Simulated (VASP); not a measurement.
**Single-point calculation of SnO2 (part 1 of 2)**

System: SnO2 (6 atoms in the cell).
Method: Kohn-Sham DFT of a periodic cell, LDA, VASP PAW LDA potentials, recommended, no spin polarisation (VASP 6.6.1).

The structure derives from an entry of the Crystallography Open Database.

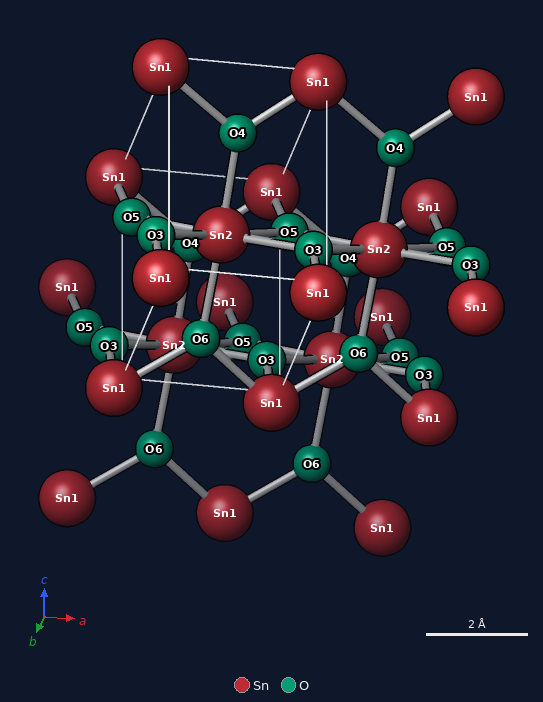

Fig. 1: The input geometry (ball-and-stick view of the cell of the calculation, set on other vectors, repeated 2 × 2 × 1, seen at an oblique angle; atoms are numbered from 1 in the order of the input). An atom can appear more than once, as a periodic image.

## INCAR
```
SYSTEM = SnO2
PREC = Accurate
ENCUT = 520
EDIFF = 1E-7
ISMEAR = -1
SIGMA = 0.1
LREAL = .FALSE.
LASPH = .TRUE.
NELM = 100
ALGO = Fast
ISIF = 2
LWAVE = .FALSE.
LCHARG = .TRUE.
LELF = .TRUE.
LVHAR = .TRUE.
NBANDS = 35
```

## KPOINTS
```
Automatic mesh
0
G
  3 3 5
  0 0 0
```

## POSCAR
```
SnO2
1.0
    4.7680678800      0.0000000000      0.0000000000
    0.0000000000      4.7680678800      0.0000000000
    0.0000000000      0.0000000000      3.2067218900
Sn O
2 4
Direct
    0.0426527065     -0.0285675463     -0.0403162496
    0.5372570325      0.4725874414      0.4907142103
    0.2972761789      0.3091904388      0.0052031328
    0.2397728029      0.8001765277      0.5079386538
    0.7528460354      0.6321013198     -0.0133516412
    0.8358842828      0.1322615399      0.4517887892
```

Launched with:
```bash
cat potpaw_LDA.64/Sn_d/POTCAR potpaw_LDA.64/O/POTCAR > POTCAR
mpirun -np 1 vasp_std > vasp.out
```

## OSZICAR
```
N       E                     dE             d eps       ncg     rms          rms(c)
DAV:   1     0.621228758388E+03    0.62123E+03   -0.25130E+04  1780   0.233E+03
DAV:   2     0.516276991262E+02   -0.56960E+03   -0.53733E+03  1722   0.595E+02
DAV:   3    -0.431221372919E+02   -0.94750E+02   -0.93206E+02  1763   0.207E+02
DAV:   4    -0.479198358339E+02   -0.47977E+01   -0.47568E+01  2052   0.503E+01
DAV:   5    -0.480412025658E+02   -0.12137E+00   -0.12121E+00  1953   0.855E+00    0.157E+01
RMM:   6    -0.418814870881E+02    0.61597E+01   -0.15786E+01  2076   0.213E+01    0.554E+00
RMM:   7    -0.418795072556E+02    0.19798E-02   -0.17024E+00  2265   0.869E+00    0.337E+00
RMM:   8    -0.418061858946E+02    0.73321E-01   -0.35011E-01  2199   0.353E+00    0.389E-01
RMM:   9    -0.418131256863E+02   -0.69398E-02   -0.12351E-01  2584   0.181E+00    0.332E-01
RMM:  10    -0.418143847917E+02   -0.12591E-02   -0.14195E-02  2501   0.685E-01    0.266E-01
RMM:  11    -0.418153275770E+02   -0.94279E-03   -0.57987E-03  2213   0.608E-01    0.342E-01
RMM:  12    -0.418145026301E+02    0.82495E-03   -0.24148E-03  2224   0.384E-01    0.176E-02
RMM:  13    -0.418146066838E+02   -0.10405E-03   -0.95403E-04  2231   0.162E-01    0.675E-02
RMM:  14    -0.418145671787E+02    0.39505E-04   -0.19062E-04  2328   0.950E-02    0.169E-02
RMM:  15    -0.418145727200E+02   -0.55412E-05   -0.62919E-05  2564   0.461E-02    0.878E-03
RMM:  16    -0.418145732844E+02   -0.56447E-06   -0.99507E-06  2468   0.174E-02    0.161E-03
RMM:  17    -0.418145734050E+02   -0.12060E-06   -0.16279E-06  2193   0.724E-03    0.197E-03
RMM:  18    -0.418145734087E+02   -0.36871E-08   -0.17790E-07  1406   0.277E-03
   1 F= -.41814573E+02 E0= -.41814416E+02  d E =-.314260E-03
```

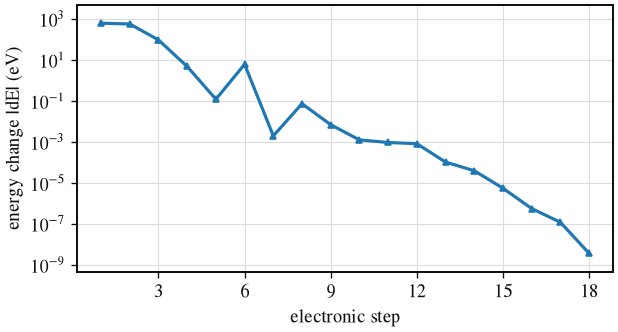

Fig. 2: Convergence of the self-consistent field: energy change |dE| against the electronic step. It takes 18 electronic steps. The density is held fixed in the first few steps, and dE rises again when its update begins.

## Parts of OUTCAR
```
SYSTEM = SnO2
   PREC = Accurate
   ENCUT = 520
   EDIFF = 1E-7
   ISMEAR = -1
   LREAL = .FALSE.
   LASPH = .TRUE.
   NELM = 100
   ISIF = 2

 ion  position               nearest neighbor table
   1  0.043  0.971  0.960-   4 1.91   6 2.01   3 2.02   6 2.05   5 2.13   4 2.15   2 3.67   2 3.68
                             2 3.70   2 3.71   2 3.76
   2  0.537  0.473  0.491-   5 2.04   5 2.06   3 2.08   4 2.11   3 2.15   6 2.16   1 3.67   1 3.68
                             1 3.70   1 3.71   1 3.76
   3  0.297  0.309  0.005-   1 2.02   2 2.08   2 2.15
   4  0.240  0.800  0.508-   1 1.91   2 2.11   1 2.15
   5  0.753  0.632  0.987-   2 2.04   2 2.06   1 2.13
   6  0.836  0.132  0.452-   1 2.01   1 2.05   2 2.16

  LATTYP: Found a simple tetragonal cell.
 ALAT       =     4.7680678800
 C/A-ratio  =     0.6725411573

  Lattice vectors:

 A1 = (   4.7680678800,   0.0000000000,   0.0000000000)
 A2 = (   0.0000000000,   4.7680678800,   0.0000000000)
 A3 = (   0.0000000000,   0.0000000000,   3.2067218900)

Analysis of symmetry for initial positions (statically):
=====================================================================
 Subroutine PRICEL returns:
 Original cell was already a primitive cell.

 Routine SETGRP: Setting up the symmetry group for a
 simple tetragonal supercell.

 Subroutine GETGRP returns: Found  1 space group operations
 (whereof  1 operations were pure point group operations)
 out of a pool of 16 trial point group operations.

The static configuration has the point symmetry C_1 .

Analysis of symmetry for dynamics (positions and initial velocities):
=====================================================================
 Subroutine PRICEL returns:
 Original cell was already a primitive cell.

 Routine SETGRP: Setting up the symmetry group for a
 simple tetragonal supercell.

 Subroutine GETGRP returns: Found  1 space group operations
 (whereof  1 operations were pure point group operations)
 out of a pool of 16 trial point group operations.

The dynamic configuration has the point symmetry C_1 .

 Subroutine INISYM returns: Found  1 space group operations
 (whereof  1 operations are pure point group operations),
 and found     1 'primitive' translations

----------------------------------------------------------------------------------------

                                     Primitive cell

  volume of cell :      72.9031

  direct lattice vectors                    reciprocal lattice vectors
     4.768067880  0.000000000  0.000000000     0.209728558  0.000000000  0.000000000
     0.000000000  4.768067880  0.000000000     0.000000000  0.209728558  0.000000000
     0.000000000  0.000000000  3.206721890     0.000000000  0.000000000  0.311844941

  length of vectors
     4.768067880  4.768067880  3.206721890     0.209728558  0.209728558  0.311844941

  position of ions in fractional coordinates (direct lattice)
     0.042652707  0.971432454  0.959683750
     0.537257033  0.472587441  0.490714210
     0.297276179  0.309190439  0.005203133
     0.239772803  0.800176528  0.507938654
     0.752846035  0.632101320  0.986648359
     0.835884283  0.132261540  0.451788789

  ion indices of the primitive-cell ions
   primitive index   ion index
                 1           1
                 2           2
                 3           3
                 4           4
                 5           5
                 6           6

----------------------------------------------------------------------------------------

 KPOINTS: Automatic mesh

Automatic generation of k-mesh.
 Grid dimensions read from file:
 generate k-points for:    3    3    5

 Generating k-lattice:

  Cartesian coordinates                     Fractional coordinates (reciprocal lattice)
     0.069909519  0.000000000  0.000000000     0.333333333  0.000000000  0.000000000
     0.000000000  0.069909519  0.000000000     0.000000000  0.333333333  0.000000000
     0.000000000  0.000000000  0.062368988     0.000000000  0.000000000  0.200000000

  Length of vectors
     0.069909519  0.069909519  0.062368988

  Shift w.r.t. Gamma in fractional coordinates (k-lattice)
     0.000000000  0.000000000  0.000000000

 Subroutine IBZKPT returns following result:
 ===========================================

 Found     23 irreducible k-points:

 Following reciprocal coordinates:
            Coordinates               Weight
  0.000000  0.000000  0.000000      1.000000
  0.333333  0.000000  0.000000      2.000000
  0.000000  0.333333  0.000000      2.000000
  0.333333  0.333333  0.000000      2.000000
 -0.333333  0.333333  0.000000      2.000000
  0.000000  0.000000  0.200000      2.000000
  0.333333  0.000000  0.200000      2.000000
  0.000000  0.333333  0.200000      2.000000
 -0.333333  0.000000  0.200000      2.000000
  0.000000 -0.333333  0.200000      2.000000
  0.333333  0.333333  0.200000      2.000000
 -0.333333  0.333333  0.200000      2.000000
 -0.333333 -0.333333  0.200000      2.000000
  0.333333 -0.333333  0.200000      2.000000
  0.000000  0.000000  0.400000      2.000000
  0.333333  0.000000  0.400000      2.000000
  0.000000  0.333333  0.400000      2.000000
 -0.333333  0.000000  0.400000      2.000000
  0.000000 -0.333333  0.400000      2.000000
  0.333333  0.333333  0.400000      2.000000
 -0.333333  0.333333  0.400000      2.000000
 -0.333333 -0.333333  0.400000      2.000000
  0.333333 -0.333333  0.400000      2.000000
   k-points           NKPTS =     23   k-points in BZ     NKDIM =     23   number of bands    NBANDS=     35
   number of dos      NEDOS =    301   number of ions     NIONS =      6
   total plane-waves  NPLWV =  31104
   dimension x,y,z NGX =    36 NGY =   36 NGZ =   24
   dimension x,y,z NGXF=    72 NGYF=   72 NGZF=   48
   ions per type =               2   4
   NGX,Y,Z   is equivalent  to a cutoff of  12.55, 12.55, 12.44 a.u.
   NGXF,Y,Z  is equivalent  to a cutoff of  25.10, 25.10, 24.88 a.u.
 SYSTEM =  SnO2
   PREC   = accura    normal or accurate (medium, high low for compatibility)
   ISTART =      0    job   : 0-new  1-cont  2-samecut
   ICHARG =      2    charge: 1-file 2-atom 10-const
   ISPIN  =      1    spin polarized calculation?
   LNONCOLLINEAR =      F non collinear calculations
   LSORBIT =      F    spin-orbit coupling
   LASPH  =      T    aspherical Exc in radial PAW
   ENCUT  =  520.0 eV  38.22 Ry    6.18 a.u.   8.87  8.87  5.96*2*pi/ulx,y,z
   NELM   =    100;   NELMIN=  2; NELMDL= -5     # of ELM steps
   EDIFF  = 0.1E-06   stopping-criterion for ELM
   LREAL  =      F    real-space projection
   EDIFFG = 0.1E-05   stopping-criterion for IOM
   NSW    =      0    number of steps for IOM
   IBRION =     -1    ionic relax: 0-MD 1-quasi-New 2-CG
   NFREE  =      0    steps in history (QN), initial steepest desc. (CG)
   ISIF   =      2    stress and relaxation
   ISYM   =      2    0-nonsym 1-usesym 2-fastsym
   POTIM  = 0.5000    time-step for ionic-motion
   TEBEG  =    0.0;   TEEND  =   0.0 temperature during run
   PSTRESS=    0.0 pullay stress
   NELECT =      52.0000    total number of electrons
   NUPDOWN=      -1.0000    fix difference up-down
   EMIN   =  10.00;   EMAX   =-10.00  energy-range for DOS
   EFERMI =   0.00;   METHOD = LEGACY
   ISMEAR =    -1;   SIGMA  =   0.10  broadening in eV -4-tet -1-fermi 0-gaus
   EFERMI_NEDOS =   21; number of points for ismear=-14 and -15
   IALGO  =     68    algorithm
   IMIX   =      4    mixing-type and parameters
     AMIX     =   0.40;   BMIX     =  1.00
     AMIX_MAG =   1.60;   BMIX_MAG =  1.00
  volume/ion in A,a.u.               =      12.15        82.00
  Fermi-wavevector in a.u.,A,eV,Ry     =   1.462718  2.764136 29.110257  2.139543
  Thomas-Fermi vector in A             =   2.578898
   LORBIT       =      0    0 simple, 1 ext, 2 COOP (PROOUT), +10 PAW based schemes
   GGA     = CA    functional components
   LHFCALC =     F    Hartree Fock is set to
   AEXX    =    0.0000 exact exchange contribution
   IVDW    =     0    specifies the selected vdW correction
   LEPSILON=     F    determine dielectric tensor
   LRPA    =     F    only Hartree local field effects (RPA)
 non-spin polarized calculation
 RMM-DIIS sequential band-by-band and
  energy-cutoff  :      520.00
  volume of cell :       72.90
 maximum number of plane-waves:      1980
   NGX = 17   NGY = 17   NGZ = 11

 number of electron      52.0000022 magnetization

 Free energy of the ion-electron system (eV)
  ---------------------------------------------------
  ext. energy  EPLUGINS =         0.00000000
  ---------------------------------------------------
  free energy    TOTEN  =       -41.81457341 eV

  energy without entropy =      -41.81425915  energy(sigma->0) =      -41.81441628

 E-fermi :   6.1232     XC(G=0): -11.7035     alpha+bet :-13.9899

 val. band max:        5.4834778291   @ k =   0.0000   0.0000   0.0000
 cond. band min:       6.6609585472   @ k =   0.0000   0.0000   0.0000
 fundamental gap:      1.1774807181
 Fermi energy:         6.1231738191
```

Cost: the LDA single point behind this (6 atoms in its input) took 28 s on one MPI rank of Intel Xeon 6975P-C (Granite Rapids). The host was shared, so the time is rough.
